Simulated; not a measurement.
# MgTe: ε₂ with and without spin–orbit coupling

MgTe (space group F4̄3m, No. 216); a = 6.464 Å. Both runs use PBE on 8 × 8 × 8 k-points, for independent particles; one adds spin–orbit coupling. The plot shows ε₂.

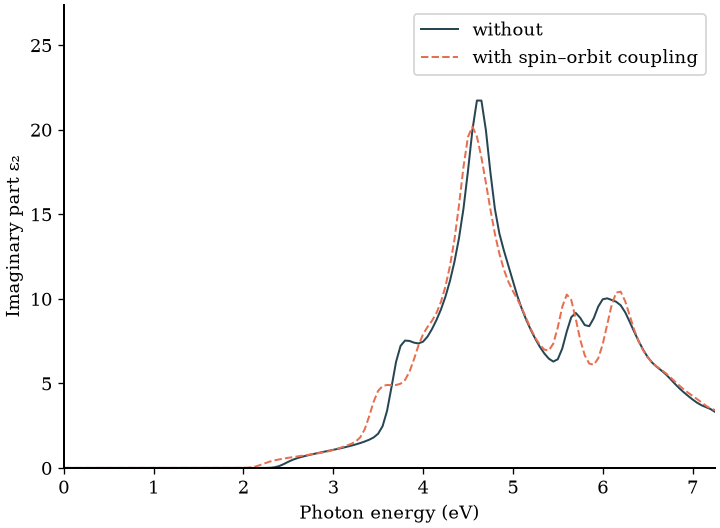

| run | smallest vertical gap (eV) | ε∞ | one peak of ε₂ (eV) |
| --- | --- | --- | --- |
| without | 2.42 | 6.05 | 4.6 |
| with spin–orbit coupling | 2.16 | 6.09 | 4.6 |

The coupling changes the smallest vertical gap by −0.26 eV. In the range drawn the two curves lie at most 16 % of the tallest peak apart. Small bumps can be left over from the k-mesh. The attraction between electron and hole is left out; it would move strength to lower energies. Local fields are left out. PBE as a rule gives too small a gap.

MgTe normally takes another structure (P6₃mc).

Unless a measurement is named, the values are calculated.

Run times and hardware (SCF and optical response, MgTe, 2 atoms, k-mesh 6×6×6, cutoff 420 eV, dense mesh 8×8×8), all on 4 threads of Intel Xeon Platinum 8259CL at 2.50GHz (Skylake/Cascade Lake), shared host:

| level | wall time |
| --- | --- |
| PBE | 8.8 s |
| PBE, spin-orbit | 47 s |
